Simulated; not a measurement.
# GeH2 (singlet): one geometry, many settings at angle H2–Ge1–H3 = 124.5°

Aim: run GeH2 (singlet) at one geometry under a spread of methods and options, and see what each costs and gives.

Method: the settings change from run to run; program: unnamed code, Gaussian basis.

20 further runs of the same task are left out: 2 for a mislabelled method, 13 that didn't finish, 5 set aside as unsound or not needed.

### Step 1. The geometry

The geometry derives from a PBE0/def2-TZVP stationary point (not a proven minimum). One angle is set to the value named; bond lengths are kept. No spin-orbit coupling is included. The filled d shell of Ge may be among the frozen orbitals whatever the setting's name suggests; the logs give the count.

3 atoms, charge 0, spin multiplicity 1.

Atoms are counted from 1 here; the program's logs count them from 0.

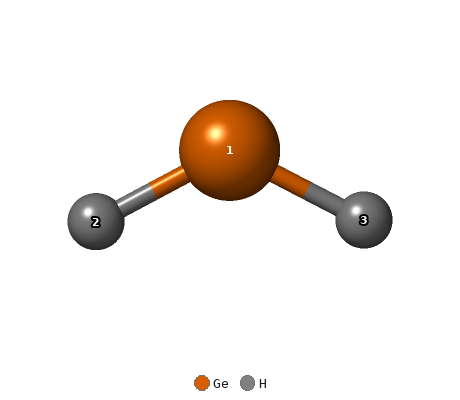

The structure; germanium orange, hydrogen grey; atoms are numbered from 1 in the order of the file.

### Step 2. HF/STO-3G

in.yaml reads:

```yaml
crystal:
  periodic: [false, false, false]
  atoms:
    - {symbol: Ge, position_ang: [0.000000, -0.020042, 0.000000]}
    - {symbol: H, position_ang: [0.000000, 0.722190, -1.410742]}
    - {symbol: H, position_ang: [0.000000, 0.722182, 1.410745]}
basis:
  gaussian: {orbitals: STO-3G}
magnetization: {spin_polarized: true, initial_magnetization: 0}
hamiltonian: {xc: hf}
accuracy: high
output: {orbitals: {seedname: orbitals}}
```

Run with:

```
$ dft run in.yaml --threads 1 --pin off --events-out ev --progress --plain --max-ram 2393MiB
```

Log:

```text
Functional definition: HF
  name "HF"
  cite "Fock, Z. Phys. 61, 126 (1930) doi:10.1007/BF01340294"
  parent pbe
  exchange = exact_x
  correlation = 0
236 factors; integrals over basis functions are off by at most 4.2e-8 eV
mean field evaluation 1: about -55858.9072 eV, gradient 3.0e0 eV
mean field evaluation 2: about -55858.9182 eV, gradient 3.0e0 eV
mean field evaluation 4: about -55859.0842 eV, gradient 1.7e-1 eV
mean field evaluation 8: about -55859.0846 eV, gradient 5.9e-6 eV
mean field evaluation 16: about -55859.4105 eV, gradient 1.1e-2 eV
mean field evaluation 32: about -55858.5235 eV, gradient 4.1e-6 eV
mean field -55859.41055174 eV, -2052.7954749080 hartree, gradient 1.8e-8 eV, S^2 0.624091; 4 other end points of the search recorded, 0 dependent functions left out
reference -55859.41055174 eV, -2052.7954749080 hartree; 17, 17 occupied and 3, 3 virtual orbitals, 236 factors
Total energy: -55859.41055174 eV, -2052.7954749080 hartree
```

It took 0.18 s on 1 thread of Intel Xeon 6975P-C, shared host.

From the report: ⟨S²⟩ of the determinant 0.624 (pure singlet: 0.00). The determinant is far from a pure spin state, so its energy mixes those of several spin states (harmless only where they are near-degenerate, as at dissociation).

### Step 3. MP2 on UHF/def2-mTZVP

Edit in.yaml of step 2 so:

```diff
@@ -7,6 +7,5 @@
 basis:
-  gaussian: {orbitals: STO-3G}
+  gaussian: {orbitals: def2-mTZVP, point_charges: [{charge: 0.50, position_ang: [2.800, -0.918, 0.640]}]}
 magnetization: {spin_polarized: true, initial_magnetization: 0}
-hamiltonian: {xc: hf}
-accuracy: high
-output: {orbitals: {seedname: orbitals}}
+correlation: {method: mp2, electrons: valence}
+output: {forces: true}
```

Launched as before.

Log, shortened:

```text
Functional definition: HF
  name "HF"
  cite "Fock, Z. Phys. 61, 126 (1930) doi:10.1007/BF01340294"
  parent pbe
[...]
412 factors; integrals over basis functions are off by at most 4.8e-4 eV
[...]
mean field -56503.22214045 eV, -2076.4551144020 hartree, gradient 7.8e-6 eV, S^2 0.679831; 6 other end points of the search recorded, 0 dependent functions left out
9 core orbitals not correlated: weight in the atoms' cores, before any rotation towards them, 1.000 or more for the frozen orbitals, at most 0.000 for the correlated occupied ones
reference -56503.22214045 eV, -2076.4551144020 hartree; 8, 8 occupied and 25, 25 virtual orbitals, 412 factors
second order -4.94093520 eV of doubles, -0.00000000 eV of singles
[...]
Total energy: -56508.16307565 eV, -2076.6366904214 hartree
Atom 0 at     0.000000    -0.020042     0.000000 Å, force     0.620842    -0.991534    -0.042993 eV/Å
Atom 1 at     0.000000     0.722190    -1.410742 Å, force    -0.270217     0.505860     0.960783 eV/Å
Atom 2 at     0.000000     0.722182     1.410745 Å, force    -0.249751     0.591158    -0.905043 eV/Å
Dipole moment:    -0.191959     0.190789    -0.052588 e Å
```

It took 0.69 s on 1 thread of Intel Xeon 6975P-C, shared host.

From the report: ⟨S²⟩ of the determinant 0.680 (pure singlet: 0.00). The determinant is far from a pure spin state, so its energy mixes those of several spin states (harmless only where they are near-degenerate, as at dissociation).

### Step 4. HF/def2-TZVP

in.yaml reads:

```yaml
crystal:
  periodic: [false, false, false]
  atoms:
    - {symbol: Ge, position_ang: [0.000000, -0.020042, 0.000000]}
    - {symbol: H, position_ang: [0.000000, 0.722190, -1.410742]}
    - {symbol: H, position_ang: [0.000000, 0.722182, 1.410745]}
basis:
  gaussian: {orbitals: def2-TZVP}
magnetization: {spin_polarized: false}
hamiltonian: {xc: hf}
accuracy: high
output: {orbitals: {seedname: orbitals}}
```

The command is unchanged.

Log:

```text
Functional definition: HF
  name "HF"
  cite "Fock, Z. Phys. 61, 126 (1930) doi:10.1007/BF01340294"
  parent pbe
  exchange = exact_x
  correlation = 0
863 factors; integrals over basis functions are off by at most 4.4e-9 eV
mean field evaluation 1: about -56502.7858 eV, gradient 8.0e0 eV
mean field evaluation 2: about -56502.8048 eV, gradient 8.1e0 eV
mean field evaluation 4: about -56503.1269 eV, gradient 1.7e0 eV
mean field evaluation 8: about -56503.1328 eV, gradient 1.0e-3 eV
mean field evaluation 16: about -56503.1328 eV, gradient 2.6e-8 eV
mean field -56503.13276364 eV, -2076.4518298646 hartree, gradient 2.6e-8 eV, S^2 0.000000; 0 other end points of the search recorded, 0 dependent functions left out
reference -56503.13276364 eV, -2076.4518298646 hartree; 17, 17 occupied and 43, 43 virtual orbitals, 863 factors
Total energy: -56503.13276364 eV, -2076.4518298646 hartree
```

It took 0.42 s on 1 thread of Intel Xeon 6975P-C, shared host.

### Step 5. NEVPT2(4,4)/def2-mTZVP

in.yaml reads:

```yaml
crystal:
  periodic: [false, false, false]
  atoms:
    - {symbol: Ge, position_ang: [0.000000, -0.020042, 0.000000]}
    - {symbol: H, position_ang: [0.000000, 0.722190, -1.410742]}
    - {symbol: H, position_ang: [0.000000, 0.722182, 1.410745]}
basis:
  gaussian: {orbitals: def2-mTZVP}
correlation: {method: sc_nevpt2, electrons: outside_noble_gas, active_space: {window: {electrons: 4, orbitals: 4}, states: [{multiplicity: 1, weights: [0.5, 1, 1, 1]}, {multiplicity: 3, weights: [1]}], root: 2}}
```

Same command.

Log, shortened:

```text
Functional definition: HF
  name "HF"
  cite "Fock, Z. Phys. 61, 126 (1930) doi:10.1007/BF01340294"
  parent pbe
[...]
632 factors; integrals over basis functions are off by at most 8.2e-8 eV
[...]
mean field -56502.95109468 eV, -2076.4451536538 hartree, gradient 2.7e-6 eV, S^2 0.000000; 0 other end points of the search recorded, 0 dependent functions left out; unrestricted orbitals would lower it
reference -56502.95109468 eV, -2076.4451536538 hartree; 17, 17 occupied and 25, 25 virtual orbitals, 632 factors
state -56503.04789528 eV, -2076.4487110101 hartree
state -56501.68918032 eV, -2076.3987791561 hartree
state -56499.25397307 eV, -2076.3092869406 hartree
state -56497.95166300 eV, -2076.2614279280 hartree
state -56503.04789528 eV, -2076.4487110101 hartree; corrected -56505.03059199 eV, -2076.5215737705 hartree
state -56501.68918032 eV, -2076.3987791561 hartree; corrected -56503.64994878 eV, -2076.4708360682 hartree
state -56499.25397307 eV, -2076.3092869406 hartree; corrected -56501.25090354 eV, -2076.3826727819 hartree
state -56497.95166300 eV, -2076.2614279280 hartree; corrected -56499.77809999 eV, -2076.3285482497 hartree
state -56503.13920643 eV, -2076.4520666329 hartree
state -56503.13920643 eV, -2076.4520666329 hartree; corrected -56504.78913580 eV, -2076.5127004190 hartree
Total energy: -56501.25090354 eV, -2076.3826727819 hartree
```

Run time: 1.1 s. Hardware: 1 thread of Intel Xeon 6975P-C, shared host.

From the report: 18 determinants; active occupations (of the averaged states) 1.98, 0.90, 0.89, 0.23.

### Step 6. CCSDT(Q)/B/def2-SVPD

in.yaml reads:

```yaml
crystal:
  periodic: [false, false, false]
  atoms:
    - {symbol: Ge, position_ang: [0.000000, -0.020042, 0.000000]}
    - {symbol: H, position_ang: [0.000000, 0.722190, -1.410742]}
    - {symbol: H, position_ang: [0.000000, 0.722182, 1.410745]}
basis:
  gaussian: {orbitals: def2-SVPD}
magnetization: {spin_polarized: false}
hamiltonian: {xc: {name: r2SCAN}}
correlation: {method: ccsdt_q_b, electrons: outside_noble_gas}
scf: {lower_state_search: off}
```

The command is unchanged.

Log, shortened:

```text
Functional definition: r2SCAN
  name "r2SCAN"
  cite "Furness, Kaplan, Ning, Perdew & Sun, J. Phys. Chem. Lett. 11, 8208 (2020) doi:10.1021/acs.jpclett.0c02405"
  cite "Furness, Kaplan, Ning, Perdew & Sun, J. Phys. Chem. Lett. 11, 9248 (2020) doi:10.1021/acs.jpclett.0c03077"
  parent r2scan
[...]
865 factors; integrals over basis functions are off by at most 1.9e-7 eV
[...]
mean field -56541.02245076 eV, -2077.8442501838 hartree, gradient 4.7e-7 eV, S^2 0.000000; 0 other end points of the search recorded, 0 dependent functions left out
14 core orbitals not correlated: weight in the atoms' cores, before any rotation towards them, 0.999 or more for the frozen orbitals, at most 0.000 for the correlated occupied ones
reference -56495.53027829 eV, -2076.1724436813 hartree; 3, 3 occupied and 37, 37 virtual orbitals, 865 factors
second order -2.50978509 eV of doubles, -0.15247697 eV of singles
cycle   1  -3.11485515 eV  change   -4.6e-1 eV  update   6.4e-2
[...]
cycle  16  -3.42712649 eV  change    7.3e-8 eV  update   1.7e-7
perturbative correction -0.00341843 eV, -0.0001256249 hartree
Total energy: -56498.96082320 eV, -2076.2985138816 hartree
Checks for a lower state left out: stability, starts, cluster_reference, orbital_swaps, neighbouring_geometries, increment
```

It took 3 s on 1 thread of Intel Xeon 6975P-C, shared host.

From the report: correlation -3.4305 eV; T1 0.020; largest double amplitude 0.14. The orbitals are Kohn-Sham ones, so correlation energy and T1 don't compare with those on Hartree-Fock orbitals.

### Step 7. NEVPT2(4,2)/cc-pVDZ

in.yaml reads:

```yaml
crystal:
  periodic: [false, false, false]
  atoms:
    - {symbol: Ge, position_ang: [0.000000, -0.020042, 0.000000]}
    - {symbol: H, position_ang: [0.000000, 0.722190, -1.410742]}
    - {symbol: H, position_ang: [0.000000, 0.722182, 1.410745]}
basis:
  gaussian: {orbitals: cc-pVDZ}
correlation: {method: sc_nevpt2, electrons: all, active_space: {window: {electrons: 4, orbitals: 2}}}
```

Same command.

Log:

```text
Functional definition: HF
  name "HF"
  cite "Fock, Z. Phys. 61, 126 (1930) doi:10.1007/BF01340294"
  parent pbe
  exchange = exact_x
  correlation = 0
415 factors; integrals over basis functions are off by at most 1.0e-3 eV
mean field evaluation 1: about -56501.9706 eV, gradient 6.9e0 eV
mean field evaluation 2: about -56501.9711 eV, gradient 6.9e0 eV
mean field evaluation 4: about -56502.2416 eV, gradient 4.8e-1 eV
mean field evaluation 8: about -56502.2438 eV, gradient 1.3e-6 eV
mean field -56502.24378590 eV, -2076.4191605355 hartree, gradient 2.1e-6 eV, S^2 0.000000; 0 other end points of the search recorded, 0 dependent functions left out; unrestricted orbitals would lower it
reference -56502.24378590 eV, -2076.4191605355 hartree; 17, 17 occupied and 20, 20 virtual orbitals, 415 factors
state -56502.24378590 eV, -2076.4191605355 hartree
state -56502.24378590 eV, -2076.4191605355 hartree; corrected -56505.03773195 eV, -2076.5218361590 hartree
WARN: 2 active orbitals are nearly empty or full. The corrections depend on them more than the energy does, and are more stable in an active space without them
Total energy: -56505.03773195 eV, -2076.5218361590 hartree
```

Run time: 0.54 s. Hardware: 1 thread of Intel Xeon 6975P-C, shared host.

From the report: 1 determinant; active occupations 2.00, 2.00. The report marks this result as in doubt.

### Step 8. BCCD/def2-SVPD

in.yaml reads:

```yaml
crystal:
  periodic: [false, false, false]
  atoms:
    - {symbol: Ge, position_ang: [0.000000, -0.020042, 0.000000]}
    - {symbol: H, position_ang: [0.000000, 0.722190, -1.410742]}
    - {symbol: H, position_ang: [0.000000, 0.722182, 1.410745]}
basis:
  gaussian: {orbitals: def2-SVPD}
magnetization: {spin_polarized: true, initial_magnetization: 0}
hamiltonian: {xc: {name: PBE0}, pseudopotentials: {relativity: scalar}}
correlation: {method: bccd, electrons: outside_noble_gas}
output: {forces: true}
```

The command is unchanged.

Log, shortened:

```text
Functional definition: PBE0
  name "PBE0"
  cite "Adamo & Barone, J. Chem. Phys. 110, 6158 (1999) doi:10.1063/1.478522"
  cite "Perdew, Burke & Ernzerhof, Phys. Rev. Lett. 77, 3865 (1996) doi:10.1103/PhysRevLett.77.3865"
  parent pbe
[...]
521 factors; integrals over basis functions are off by at most 1.1e-3 eV
[...]
mean field -57000.39467283 eV, -2094.7258679712 hartree, gradient 5.2e-6 eV, S^2 0.313940; 4 other end points of the search recorded, 0 dependent functions left out
14 core orbitals not correlated: weight in the atoms' cores, before any rotation towards them, 0.999 or more for the frozen orbitals, at most 0.000 for the correlated occupied ones
reference -56962.06617509 eV, -2093.3173216593 hartree; 3, 3 occupied and 37, 37 virtual orbitals, 521 factors
second order -2.34567198 eV of doubles, -0.12864295 eV of singles
cycle   1  -2.89793356 eV  change   -4.3e-1 eV  update   5.3e-2
[...]
cycle  20  -3.13686536 eV  change    1.2e-6 eV  update   3.5e-7
[...]
Total energy: -56965.20304045 eV, -2093.4325993352 hartree
Relativity: scalar
Atom 0 at     0.000000    -0.020042     0.000000 Å, force     0.000000    -2.363066    -0.000007 eV/Å
Atom 1 at     0.000000     0.722190    -1.410742 Å, force    -0.000000     1.181532     0.621422 eV/Å
Atom 2 at     0.000000     0.722182     1.410745 Å, force    -0.000000     1.181535    -0.621416 eV/Å
Dipole moment:    -0.000000     0.121034     0.000000 e Å
```

Run time: 4.3 s. Hardware: 1 thread of Intel Xeon 6975P-C, shared host.

From the report: ⟨S²⟩ of the determinant 0.314 (pure singlet: 0.00); correlation -3.1369 eV; largest double amplitude 0.11.

### Step 9. BCCD(T) on RHF/cc-pVDZ

in.yaml reads:

```yaml
crystal:
  periodic: [false, false, false]
  atoms:
    - {symbol: Ge, position_ang: [0.000000, -0.020042, 0.000000]}
    - {symbol: H, position_ang: [0.000000, 0.722190, -1.410742]}
    - {symbol: H, position_ang: [0.000000, 0.722182, 1.410745]}
basis:
  gaussian: {orbitals: cc-pVDZ}
magnetization: {spin_polarized: false}
hamiltonian: {pseudopotentials: {relativity: none}}
correlation: {method: bccd_t, electrons: valence}
scf: {lower_state_search: off}
```

The command is unchanged.

Log, shortened:

```text
Functional definition: HF
  name "HF"
  cite "Fock, Z. Phys. 61, 126 (1930) doi:10.1007/BF01340294"
  parent pbe
[...]
415 factors; integrals over basis functions are off by at most 1.0e-3 eV
[...]
mean field -56502.24378590 eV, -2076.4191605355 hartree, gradient 2.1e-6 eV, S^2 0.000000; 0 other end points of the search recorded, 0 dependent functions left out
9 core orbitals not correlated: weight in the atoms' cores, before any rotation towards them, 1.000 or more for the frozen orbitals, at most 0.000 for the correlated occupied ones
reference -56502.24378590 eV, -2076.4191605355 hartree; 8, 8 occupied and 20, 20 virtual orbitals, 415 factors
second order -2.75421491 eV of doubles, -0.00000000 eV of singles
cycle   1  -3.23517749 eV  change   -4.8e-1 eV  update   6.5e-2
[...]
cycle  10  -3.48164263 eV  change   -1.2e-5 eV  update   5.1e-6
perturbative correction -0.09374762 eV, -0.0034451615 hartree
Total energy: -56505.81917615 eV, -2076.5505537037 hartree
Checks for a lower state left out: stability, starts, cluster_reference, orbital_swaps, neighbouring_geometries, increment
```

It took 0.36 s on 1 thread of Intel Xeon 6975P-C, shared host.

From the report: correlation -3.5754 eV; largest double amplitude 0.12.

### Step 10. CCSD(T)/x2c-TZVPPall

in.yaml reads:

```yaml
crystal:
  periodic: [false, false, false]
  atoms:
    - {symbol: Ge, position_ang: [0.000000, -0.020042, 0.000000]}
    - {symbol: H, position_ang: [0.000000, 0.722190, -1.410742]}
    - {symbol: H, position_ang: [0.000000, 0.722182, 1.410745]}
basis:
  gaussian: {orbitals: x2c-TZVPPall}
magnetization: {spin_polarized: false}
hamiltonian: {xc: {name: PBE}, pseudopotentials: {relativity: none}}
correlation: {method: ccsd_t, electrons: outside_noble_gas}
```

The command is unchanged.

Log, shortened:

```text
Functional definition: PBE
  name "PBE"
  cite "Perdew, Burke & Ernzerhof, Phys. Rev. Lett. 77, 3865 (1996) doi:10.1103/PhysRevLett.77.3865"
  parent pbe
[...]
474 factors; integrals over basis functions are off by at most 5.4e-4 eV
[...]
mean field -56282.10918374 eV, -2068.3293631187 hartree, gradient 5.5e-7 eV, S^2 0.000000; 0 other end points of the search recorded, 0 dependent functions left out; unrestricted orbitals would lower it
[...]
unrestricted determinant -56242.67225090 eV, -2066.8800825680 hartree, S^2 0.6653
14 core orbitals not correlated: weight in the atoms' cores, before any rotation towards them, 0.999 or more for the frozen orbitals, at most 0.000 for the correlated occupied ones
reference -56241.66316836 eV, -2066.8429994686 hartree; 3, 3 occupied and 59, 59 virtual orbitals, 474 factors
second order -2.94938716 eV of doubles, -0.22597929 eV of singles
cycle   1  -3.58421240 eV  change   -4.1e-1 eV  update   5.8e-2
[...]
cycle  10  -3.80011552 eV  change   -2.8e-6 eV  update   5.1e-6
perturbative correction -0.10198430 eV, -0.0037478539 hartree
WARN: the results are in doubt because the basis set is contracted for relativity, which is off
Total energy: -56245.56526818 eV, -2066.9863989921 hartree
In doubt: the basis set is contracted for relativity, which is off
```

Wall time 1.2 s (1 thread of Intel Xeon 6975P-C, shared host).

From the report: correlation -3.9021 eV; T1 0.024; largest double amplitude 0.12. The orbitals are Kohn-Sham ones, so correlation energy and T1 don't compare with those on Hartree-Fock orbitals. The program marks this result as in doubt; its last lines say why.

### Step 11. The runs in one table

 † marks a result that the program doubts.

```tsv
level	correlated	functions	energy (eV)	time
HF/STO-3G		20	-55859.4106	0.18 s
MP2 on UHF/def2-mTZVP (beside a point charge)	valence	42	-56508.1631	0.69 s
HF/def2-TZVP		60	-56503.1328	0.42 s
NEVPT2(4,4)/def2-mTZVP (excited root 2 of an average)	outside noble gas	42	-56501.2509	1.1 s
CCSDT(Q)/B/def2-SVPD (on r2SCAN orbitals)	outside noble gas	54	-56498.9608	3 s
NEVPT2(4,2)/cc-pVDZ †	all	37	-56505.0377	0.54 s
BCCD/def2-SVPD (on PBE0 orbitals, relativity set)	outside noble gas	54	-56965.2030	4.3 s
BCCD(T) on RHF/cc-pVDZ	valence	37	-56505.8192	0.36 s
CCSD(T)/x2c-TZVPPall (on PBE orbitals) †	outside noble gas	76	-56245.5653	1.2 s
```

### Step 12. Summary of results

| quantity | value |
| --- | --- |
| runs | 9 |
| quickest | HF/STO-3G, 0.18 s |
| slowest | BCCD/def2-SVPD (on PBE0 orbitals, relativity set), 4.3 s |

In words: Total energies in different bases, with other cores or another treatment of relativity can't be set against each other. BCCD/def2-SVPD (on PBE0 orbitals, relativity set) took 24 times as long as HF/STO-3G; the jobs differ in more than the method.
